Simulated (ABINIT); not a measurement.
## Diamond (Fd-3m, 2 atoms a cell): a self-consistent loop beyond G0W0, cycle by cycle

Wanted: G0W0 and self-consistent gaps of Diamond (Fd-3m, 2 atoms a cell), with the cost of the cycles.

Calculated with ABINIT 10.8.3; PBE and many-body steps on it, plane waves.

**What was measured.**

- Gap 5.47 eV: experimental band gap used as input; bulk crystal (quoted in “Enhanced Electron Emission Performance and Air‐Surface Stability in ScO‐Terminated Diamond for Thermionic Energy Converters”, 2024, pmc:11600692).

- Gap 5.5 eV: band gap, experimental literature value; bulk crystal (quoted in “Fermi level pinning by defects can explain the large reported carbon 1s binding energy variations in diamond”, 2019, arxiv:1902.02958).

### 1. Set-up

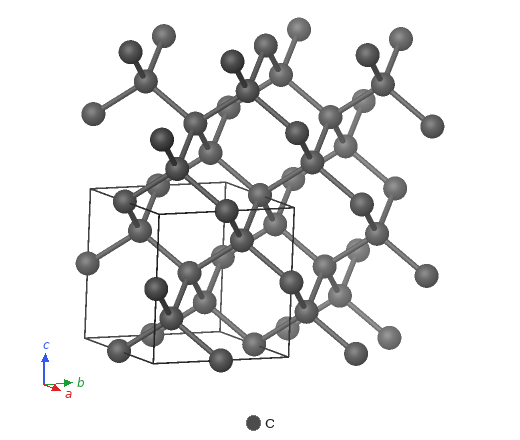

The starting structure, seen slightly off an axis (carbon dark grey). 1×2×2 cells are drawn. This picture shows the conventional cell, with its axes. Some periodic images of atoms are drawn too.

Coordinates:

```cif
data_structure
_symmetry_space_group_name_H-M 'P 1'
_symmetry_Int_Tables_number 1
_cell_length_a 2.5221
_cell_length_b 2.5221
_cell_length_c 2.5221
_cell_angle_alpha 60.000
_cell_angle_beta 60.000
_cell_angle_gamma 60.000
_cell_volume 11.34
loop_
_atom_site_label
_atom_site_type_symbol
_atom_site_fract_x
_atom_site_fract_y
_atom_site_fract_z
_atom_site_occupancy
C1 C 0.00000 0.00000 0.00000 1
C2 C 0.25000 0.25000 0.25000 1
```

The cell and positions come from the Crystallography Open Database and are kept as given unless a step says otherwise.

### 2. Empty states on the mesh, 6×6×6 mesh, 64 bands

This step: ABINIT 10.8.3; DFT, PBE, plane waves, norm-conserving pseudopotentials.

The sums over transitions need many empty states on a uniform mesh; this step solves for them.

File run.abi:

```
acell 3*1.0 Angstrom
rprim 
  -0.000000000000 1.783370000000 1.783370000000
  1.783370000000 -0.000000000000 1.783370000000
  1.783370000000 1.783370000000 0.000000000000
ntypat 1
znucl 6
natom 2
typat 1 1
xred 
  0.000000000000 0.000000000000 -0.000000000000
  0.250000000000 0.250000000000 0.250000000000
pp_dirpath "pseudos"
pseudos "C.upf"
ecut 37
ngkpt 6 6 6
nshiftk 1
shiftk 0 0 0
kptopt 1
chksymbreak 0
irdden 1
istwfk *1
nband 64
prtvol 0
optdriver 6
gwr_task "HDIAGO"
paral_kgb 0
occopt 1
indata_prefix "in"
outdata_prefix "out"
tmpdata_prefix "tmp"
```

Run with:

```
$ OMP_NUM_THREADS=1 mpirun -n 4 abinit run.abi > log
```

The log of the run:

```text
.Version 10.8.3 of ABINIT. v10.8.2 released Aug 2026.

 Symmetries : space group Fd -3 m (#227); Bravais cF (face-center cubic)
[... echo of the input left out ...]
== DATASET  1 ==================================================================
-   mpi_nproc: 4, omp_nthreads: 1 (-1 if OMP is not activated)

--- !DatasetInfo
iteration_state: {dtset: 1, }
dimensions: {natom: 2, nkpt: 16, mband: 64, nsppol: 1, nspinor: 1, nspden: 1, mpw: 869, }
cutoff_energies: {ecut:  37.0, pawecutdg:  -1.0, }
[...]
Indirect band gap semiconductor
 Fundamental gap:     4.207 (eV)
   VBM:    10.293 (eV) at k: [ 0.0000E+00,  0.0000E+00,  0.0000E+00]
   CBM:    14.500 (eV) at k: [ 3.3333E-01,  3.3333E-01,  0.0000E+00]
 Direct gap:         5.626 (eV) at k: [ 0.0000E+00,  0.0000E+00,  0.0000E+00]

== END DATASET(S) ==============================================================
================================================================================

 -outvars: echo values of variables after computation  --------
           etotal      0.0000000000E+00
            nband          64
             nkpt          16
          spgroup         227
 [... the other variables as echoed above ...]

 Calculation completed.
```

It took 4.2 s on 4 MPI ranks of Arm Neoverse V2, shared host; peak memory 0.39 GiB.

This step gave:

* gap: 4.207 eV
* k of the valence top: 0, 0, 0
* k of the conduction bottom: 0.3333, 0.3333, 0
* least direct gap: 5.626 eV
* k points computed: 16
* lowest point of the top converged band, above the valence top: 121.9261 eV

On this mesh the gap is 4.207 eV.

The density comes from a self-consistent run that is not shown.

### 3. Screening, 6×6×6 mesh, 56 bands, screening to 217.7 eV

The RPA dielectric matrix is built and inverted for each q.

This step: RPA screening on PBE, plane waves, norm-conserving pseudopotentials.

run.abi: that of step 2 with these lines changed.

```diff
@@ -20,10 +20,11 @@
 chksymbreak 0
-irdden 1
 istwfk *1
-nband 64
-prtvol 0
-optdriver 6
-gwr_task "HDIAGO"
-paral_kgb 0
 occopt 1
+irdwfk 1
+optdriver 3
+nband 56
+ecuteps 8
+inclvkb 2
+awtr 1
+symchi 1
 indata_prefix "in"
```

The log of the run:

```text
.Version 10.8.3 of ABINIT. v10.8.2 released Aug 2026.

 Symmetries : space group Fd -3 m (#227); Bravais cF (face-center cubic)
[... echo of the input left out ...]
== DATASET  1 ==================================================================
-   mpi_nproc: 4, omp_nthreads: 1 (-1 if OMP is not activated)

--- !DatasetInfo
iteration_state: {dtset: 1, }
dimensions: {natom: 2, nkpt: 16, mband: 56, nsppol: 1, nspinor: 1, nspden: 1, mpw: 869, }
cutoff_energies: {ecut:  37.0, pawecutdg:  -1.0, }
electrons: {nelect:   8.00000000E+00, charge:   0.00000000E+00, occopt:   1.00000000E+00, tsmear:   1.00000000E-02, }

 SCREENING: Calculation of the susceptibility and dielectric matrices

 Based on a program developped by R.W. Godby, V. Olevano, G. Onida, and L. Reining.
 Incorporated in ABINIT by V. Olevano, G.-M. Rignanese, and M. Torrent.
.Using double precision arithmetic ; gwpc =  8

[... cell and pseudopotentials left out ...]
--------------------------------------------------------------------------------

 ==== K-mesh for the wavefunctions ====
 Number of points in the irreducible wedge :    16
[... list of points left out ...]
 Together with 48 symmetry operations and time-reversal symmetry
 yields   216 points in the full Brillouin Zone.

 ==== Q-mesh for the screening function ====
 Number of points in the irreducible wedge :    16
[... list of points left out ...]
 Together with 48 symmetry operations and time-reversal symmetry
 yields   216 points in the full Brillouin Zone.

 setmesh: FFT mesh size selected  =    20x   20x   20
          total number of points  =         8000

 vcoul_init : cutoff-mode = AUXILIARY_FUNCTION
 q-points for optical limit:   1
     1)      0.000010    0.000020    0.000030

- screening: taking advantage of time-reversal symmetry
- Maximum band index for partially occupied states nbvw = 4
- Remaining bands to be divided among processors   nbcw = 52
- Number of bands treated by each node ~13

 Number of electrons calculated from density =    8.0000; Expected =    8.0000
 average of density, n =  0.104505
 r_s =    1.3170
 omega_plasma =   31.1835 [eV]

 calculating chi0 at frequencies [eV] :
  1    0.000000E+00    0.000000E+00
  2    0.000000E+00    3.118352E+01

--------------------------------------------------------------------------------
  q-point number  1        q = ( 0.000000, 0.000000, 0.000000) [r.l.u.]
--------------------------------------------------------------------------------
[... chi0 elements left out ...]
 For q-point:  0.000010 0.000020 0.000030
  dielectric constant =   5.7551
  dielectric constant without local fields =   6.1858

  Average fulfillment of the sum rule on Im[epsilon] for q-point    1 :     86.46  [%]
[... wings left out ...]
  q-point number  2        q = ( 0.166667, 0.000000, 0.000000) [r.l.u.]
--------------------------------------------------------------------------------
[... chi0 elements left out ...]
  Average fulfillment of the sum rule on Im[epsilon] for q-point    2 :     96.61  [%]

 [... 14 further q-points ...]
```

Elapsed: 6.6 s, on 4 MPI ranks; peak memory 0.42 GiB.

Numbers from this step:

* ε∞ with local fields, on this mesh, along the program's q direction: 5.755
* the same without local fields: 6.186
* plasma frequency: 31.18 eV
* plane waves in the screening matrix: 65

Local fields lower ε∞ by 7 %. On a Γ-centred mesh this coarse the value itself is usually too large, while a short band sum pulls it down.

### 4. G0W0

The self-energy is evaluated for the states that the input lists, and the levels follow from it, in one-shot runs by the linearised quasiparticle equation.

This step: G0W0 on PBE, plane waves, norm-conserving pseudopotentials.

run.abi: that of step 3 with these lines changed.

```diff
@@ -23,8 +23,17 @@
 irdwfk 1
-optdriver 3
+optdriver 4
 nband 56
+gwcalctyp 0
+ecutsigx 37
+symsigma 1
+nkptgw 2
+kptgw 
+  0.0000000000 0.0000000000 0.0000000000
+  0.3333333333 0.3333333333 0.0000000000
+bdgw 
+  2 7
+  3 6
 ecuteps 8
-inclvkb 2
-awtr 1
-symchi 1
+irdscr 1
+ppmodel 1
 indata_prefix "in"
```

The log of the run:

```text
.Version 10.8.3 of ABINIT. v10.8.2 released Aug 2026.

 Symmetries : space group Fd -3 m (#227); Bravais cF (face-center cubic)
[... echo of the input left out ...]
== DATASET  1 ==================================================================
-   mpi_nproc: 4, omp_nthreads: 1 (-1 if OMP is not activated)

--- !DatasetInfo
iteration_state: {dtset: 1, }
dimensions: {natom: 2, nkpt: 16, mband: 56, nsppol: 1, nspinor: 1, nspden: 1, mpw: 869, }
cutoff_energies: {ecut:  37.0, pawecutdg:  -1.0, }
electrons: {nelect:   8.00000000E+00, charge:   0.00000000E+00, occopt:   1.00000000E+00, tsmear:   1.00000000E-02, }

 SIGMA: Calculation of the GW corrections

 Based on a program developped by R.W. Godby, V. Olevano, G. Onida, and L. Reining.
 Incorporated in ABINIT by V. Olevano, G.-M. Rignanese, and M. Torrent.
.Using double precision arithmetic ; gwpc =  8

[... cell and pseudopotentials left out ...]
--------------------------------------------------------------------------------

 ==== K-mesh for the wavefunctions ====
 Number of points in the irreducible wedge :    16
[... list of points left out ...]
 Together with 48 symmetry operations and time-reversal symmetry
 yields   216 points in the full Brillouin Zone.

 ==== Q-mesh for screening function ====
 Number of points in the irreducible wedge :    16
[... list of points left out ...]
 Together with 48 symmetry operations and time-reversal symmetry
 yields   216 points in the full Brillouin Zone.

 vcoul_init : cutoff-mode = AUXILIARY_FUNCTION
 q-points for optical limit:   1
     1)      0.000010    0.000020    0.000030
 setmesh: FFT mesh size selected  =    32x   32x   32
          total number of points  =        32768

 Number of electrons calculated from density =    8.0000; Expected =    8.0000
 average of density, n =  0.104505
 r_s =    1.3170
 omega_plasma =   31.1835 [eV]

 === KS Band Gaps ===
  >>>> For spin  1
   Minimum direct gap =   5.6255 [eV], located at k-point      :   0.0000  0.0000  0.0000
   Fundamental gap    =   4.2072 [eV], Top of valence bands at :   0.0000  0.0000  0.0000
                                       Bottom of conduction at :   0.3333  0.3333  0.0000
 SIGMA fundamental parameters:
 PLASMON POLE MODEL  1
 number of plane-waves for SigmaX                  869
 number of plane-waves for SigmaC and W             65
 number of plane-waves for wavefunctions           869
 number of bands                                    56
 number of independent spin polarizations            1
 number of spinorial components                      1
 number of k-points in IBZ                          16
 number of q-points in IBZ                          16
 number of symmetry operations                      48
 number of k-points in BZ                          216
 number of q-points in BZ                          216
 number of frequencies for dSigma/dE                 9
 frequency step for dSigma/dE [eV]                0.25
 number of omega for Sigma on real axis              0
 max omega for Sigma on real axis  [eV]           0.00
 zcut for avoiding poles [eV]                     0.10

 EPSILON^-1 parameters (SCR file):
 dimension of the eps^-1 matrix on file             65
 dimension of the eps^-1 matrix used                65
 number of plane-waves for wavefunctions           869
 number of bands                                    56
 number of q-points in IBZ                          16
 number of frequencies                               2
 number of real frequencies                          1
 number of imag frequencies                          1

 matrix elements of self-energy operator (all in [eV])

 Perturbative Calculation

--- !SelfEnergy_ee
iteration_state: {dtset: 1, }
kpoint     : [   0.000,    0.000,    0.000, ]
spin       : 1
KS_gap     :    5.626
QP_gap     :    7.357
Delta_QP_KS:    1.731
data: !SigmaeeData |
     Band     E0 <VxcDFT>   SigX SigC(E0)      Z dSigC/dE  Sig(E)    E-E0       E
        2  10.293 -16.964 -19.357   1.682   0.831  -0.203 -17.555  -0.591   9.701
        3  10.293 -16.964 -19.357   1.682   0.831  -0.203 -17.555  -0.591   9.701
        4  10.293 -16.964 -19.357   1.682   0.831  -0.203 -17.555  -0.591   9.701
        5  15.918 -15.643  -9.471  -4.802   0.832  -0.201 -14.503   1.140  17.058
        6  15.918 -15.643  -9.471  -4.802   0.832  -0.201 -14.503   1.140  17.058
        7  15.918 -15.643  -9.471  -4.802   0.832  -0.201 -14.503   1.140  17.058

--- !SelfEnergy_ee
iteration_state: {dtset: 1, }
kpoint     : [   0.333,    0.333,    0.000, ]
spin       : 1
KS_gap     :    9.531
QP_gap     :   11.171
Delta_QP_KS:    1.640
data: !SigmaeeData |
     Band     E0 <VxcDFT>   SigX SigC(E0)      Z dSigC/dE  Sig(E)    E-E0       E
        3   4.969 -16.011 -20.351   3.168   0.818  -0.223 -16.969  -0.957   4.011
        4   4.969 -16.011 -20.351   3.168   0.818  -0.223 -16.969  -0.957   4.011
        5  14.500 -14.283  -8.788  -4.684   0.841  -0.190 -13.601   0.682  15.182
        6  18.110 -13.231  -7.036  -5.420   0.841  -0.189 -12.579   0.652  18.762

== END DATASET(S) ==============================================================
================================================================================

 -outvars: echo values of variables after computation  --------
           etotal      0.0000000000E+00
            nband          56
             nkpt          16
          spgroup         227
 [... the other variables as echoed above ...]

 Calculation completed.
```

Wall time 2.3 s (4 MPI ranks); peak memory 0.12 GiB.

This step gave:

- G0W0 gap on the points computed: 5.481 eV
- starting gap on the mesh: 4.207 eV
- k of the valence top: 0, 0, 0
- k of the conduction bottom: 0.3333, 0.3333, 0
- Z at the valence top: 0.831
- Z at the conduction bottom: 0.841
- least direct G0W0 gap on the computed points: 7.357 eV

The gap on the mesh goes from 4.21 eV to 5.48 eV, a correction of +1.27 eV.

### 5. Self-consistent COHSEX, cycle 1

This step: self-consistent COHSEX on PBE, plane waves, norm-conserving pseudopotentials.

run.abi: that of step 4 with these lines changed.

```diff
@@ -25,15 +25,43 @@
 nband 56
-gwcalctyp 0
+gwcalctyp 27
 ecutsigx 37
-symsigma 1
-nkptgw 2
+symsigma 0
+nkptgw 16
 kptgw 
   0.0000000000 0.0000000000 0.0000000000
+  0.1666666667 0.0000000000 0.0000000000
+  0.3333333333 0.0000000000 0.0000000000
+  0.5000000000 0.0000000000 0.0000000000
+  0.1666666667 0.1666666667 0.0000000000
+  0.3333333333 0.1666666667 0.0000000000
+  0.5000000000 0.1666666667 0.0000000000
+  -0.3333333333 0.1666666667 0.0000000000
+  -0.1666666667 0.1666666667 0.0000000000
   0.3333333333 0.3333333333 0.0000000000
+  0.5000000000 0.3333333333 0.0000000000
+  -0.3333333333 0.3333333333 0.0000000000
+  0.5000000000 0.5000000000 0.0000000000
+  0.5000000000 0.3333333333 0.1666666667
+  -0.3333333333 0.3333333333 0.1666666667
+  -0.3333333333 0.5000000000 0.1666666667
 bdgw 
-  2 7
-  3 6
+  1 14
+  1 14
+  1 14
+  1 14
+  1 14
+  1 14
+  1 14
+  1 14
+  1 14
+  1 14
+  1 14
+  1 14
+  1 14
+  1 14
+  1 14
+  1 14
 ecuteps 8
 irdscr 1
-ppmodel 1
+rhoqpmix 0.3
 indata_prefix "in"
```

The log of the run:

```text
.Version 10.8.3 of ABINIT. v10.8.2 released Aug 2026.

 Symmetries : space group Fd -3 m (#227); Bravais cF (face-center cubic)
[... echo of the input left out ...]
== DATASET  1 ==================================================================
-   mpi_nproc: 4, omp_nthreads: 1 (-1 if OMP is not activated)

--- !DatasetInfo
iteration_state: {dtset: 1, }
dimensions: {natom: 2, nkpt: 16, mband: 56, nsppol: 1, nspinor: 1, nspden: 1, mpw: 869, }
cutoff_energies: {ecut:  37.0, pawecutdg:  -1.0, }
electrons: {nelect:   8.00000000E+00, charge:   0.00000000E+00, occopt:   1.00000000E+00, tsmear:   1.00000000E-02, }

 SIGMA: Calculation of the GW corrections

 Based on a program developped by R.W. Godby, V. Olevano, G. Onida, and L. Reining.
 Incorporated in ABINIT by V. Olevano, G.-M. Rignanese, and M. Torrent.
.Using double precision arithmetic ; gwpc =  8

[... cell and pseudopotentials left out ...]
--------------------------------------------------------------------------------

 ==== K-mesh for the wavefunctions ====
 Number of points in the irreducible wedge :    16
[... list of points left out ...]
 Together with 48 symmetry operations and time-reversal symmetry
 yields   216 points in the full Brillouin Zone.

 ==== Q-mesh for screening function ====
 Number of points in the irreducible wedge :    16
[... list of points left out ...]
 Together with 48 symmetry operations and time-reversal symmetry
 yields   216 points in the full Brillouin Zone.

 vcoul_init : cutoff-mode = AUXILIARY_FUNCTION
 q-points for optical limit:   1
     1)      0.000010    0.000020    0.000030
 setmesh: FFT mesh size selected  =    32x   32x   32
          total number of points  =        32768

 Number of electrons calculated from density =    8.0000; Expected =    8.0000
[...]
QP_gap     :   17.767
Delta_QP_KS:    2.978
data: !SigmaeeData |
     Band     E_DFT   <VxcDFT>   E(N-1)  <Hhartree>   SigX  SigC[E(N-1)]    Z     dSigC/dE  Sig[E(N)]  DeltaE  E(N)_pert E(N)_diago
[...]
--- !SelfEnergy_ee
iteration_state: {dtset: 1, }
kpoint     : [  -0.333,    0.500,    0.167, ]
spin       : 1
KS_gap     :   16.103
QP_gap     :   19.224
Delta_QP_KS:    3.122
data: !SigmaeeData |
     Band     E_DFT   <VxcDFT>   E(N-1)  <Hhartree>   SigX  SigC[E(N-1)]    Z     dSigC/dE  Sig[E(N)]  DeltaE  E(N)_pert E(N)_diago
[...]
13    53.491   -13.599    53.491    67.090    -3.890    -9.689     1.000     0.000   -13.579     0.020    53.511    53.513
       14    53.491   -13.599    53.491    67.090    -3.890    -9.689     1.000     0.000   -13.579     0.020    53.511    53.514

 New Fermi energy :        3.646102E-01 Ha ,    9.921548E+00 eV
 New Exchange energy :    -3.198464E+00 Ha ,   -8.703465E+01 eV

 === QP Band Gaps ===
  >>>> For spin  1
   Minimum direct gap =   8.0612 [eV], located at k-point      :   0.0000  0.0000  0.0000
   Fundamental gap    =   6.3639 [eV], Top of valence bands at :   0.0000  0.0000  0.0000
                                       Bottom of conduction at :   0.3333  0.3333  0.0000

 writing QP data on file : out_QPS

 Convergence of QP corrections
 >>>>> For spin  1 <<<<<
.  kptgw no:  1; Maximum DeltaE = (  -6.004   0.000) for band index:  1
.  kptgw no:  2; Maximum DeltaE = (  -5.918   0.000) for band index:  1
.  kptgw no:  3; Maximum DeltaE = (  -5.669   0.000) for band index:  1
[...]
.  kptgw no: 15; Maximum DeltaE = (  -5.226   0.000) for band index:  1
.  kptgw no: 16; Maximum DeltaE = (  -5.004   0.000) for band index:  1

== END DATASET(S) ==============================================================
================================================================================

 -outvars: echo values of variables after computation  --------
           etotal      0.0000000000E+00
            nband          56
             nkpt          16
          spgroup         227
 [... the other variables as echoed above ...]

 Calculation completed.
```

Elapsed: 29 s, on 4 MPI ranks; peak memory 0.85 GiB.

Numbers from this step:

| Property | Result |
| --- | --- |
| quasiparticle gap on the mesh | 6.364 eV |
| gap of the density functional on the mesh | 4.207 eV |
| k of the valence top | 0, 0, 0 |
| k of the conduction bottom | 0.3333, 0.3333, 0 |
| Z at the valence top | 1 |
| Z at the conduction bottom | 1 |
| least direct quasiparticle gap on the computed points | 8.061 eV |

Against G0W0 in ABINIT (6×6×6 mesh, 56 bands, screening to 217.7 eV, Godby-Needs plasmon pole), the gap moves by +0.883 eV.

(Continued in part 2 of 3.)

[Paths, hosts, dates, memory and timing lines, banners, echoed tables and standing remarks are left out of the program output.]

[Logs are printed without paths, hosts, clocks, repeated set-up lines and the standing remarks that a program may print on its own settings, such as how far it seeks lower states.]

[Runs of the session that timed out or met a known fault of the program may be left out.]

[Hosts, paths, dates, database ids (printed as entryN), source tags and the programs' standing remarks are cut or masked in the printed files.]

[G0W0 gaps are taken among the corrected bands and points alone; a level outside them can change the order at an edge.]

[Where the unnamed code stands beside ABINIT at settings called matched, ABINIT's density can come from a denser mesh and the files from another edition; pairs whose starting gaps differed by over 0.03 eV were left out, so agreement reads better than it is.]
